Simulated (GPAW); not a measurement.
# GaP and GaAs side by side

GaP and GaAs in one structure type (P6₃mc), both from an LDA calculation by GPAW. They differ in one element alone, P and As, which stand in one column of the periodic table. Each panel has its zero at its own valence-band top.

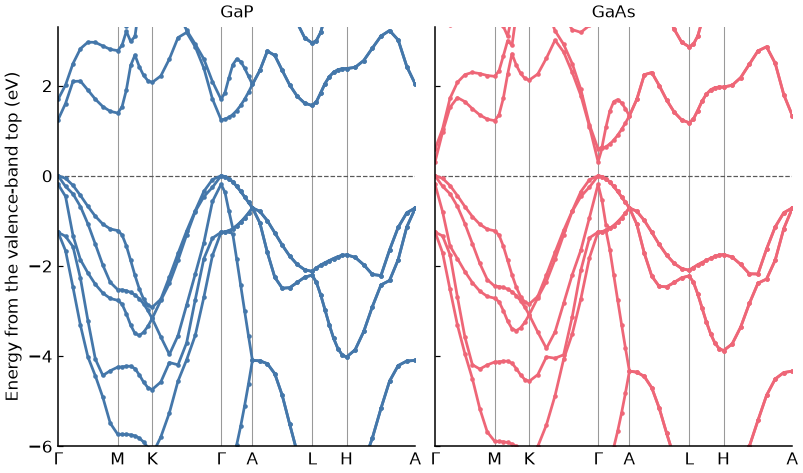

| compound | a (Å) | gap on the path (eV) | kind | valence top | conduction bottom |
| --- | --- | --- | --- | --- | --- |
| GaP | 3.84 | 1.24 | direct | Γ | Γ |
| GaAs | 3.99 | 0.31 | direct | Γ | Γ |

From GaP to GaAs the gap falls, from 1.24 to 0.31 eV. Both gaps are direct on this path. Spin–orbit coupling is left out, which matters most for the heaviest of them.

Measured cost of this study's runs, whether or not they are used above (GPAW, LDA, 4 atoms, cutoff 450 eV), on shared hosts:

| run | formula | k-mesh | hardware | wall time |
| --- | --- | --- | --- | --- |
| SCF | GaP | 6×6×4 | 4 MPI ranks of Arm Neoverse V2 | 3.7 s |
| bands | GaP | – | 4 MPI ranks of Arm Neoverse V2 | 6.5 s |
| SCF | GaAs | 6×6×4 | 4 MPI ranks of Intel Xeon Platinum 8259CL at 2.50GHz (Skylake/Cascade Lake) | 8.3 s |
| bands | GaAs | – | 4 MPI ranks of Intel Xeon Platinum 8259CL at 2.50GHz (Skylake/Cascade Lake) | 11 s |

Each time is that of one step. Some steps read the files of earlier runs, which need not all be listed here.
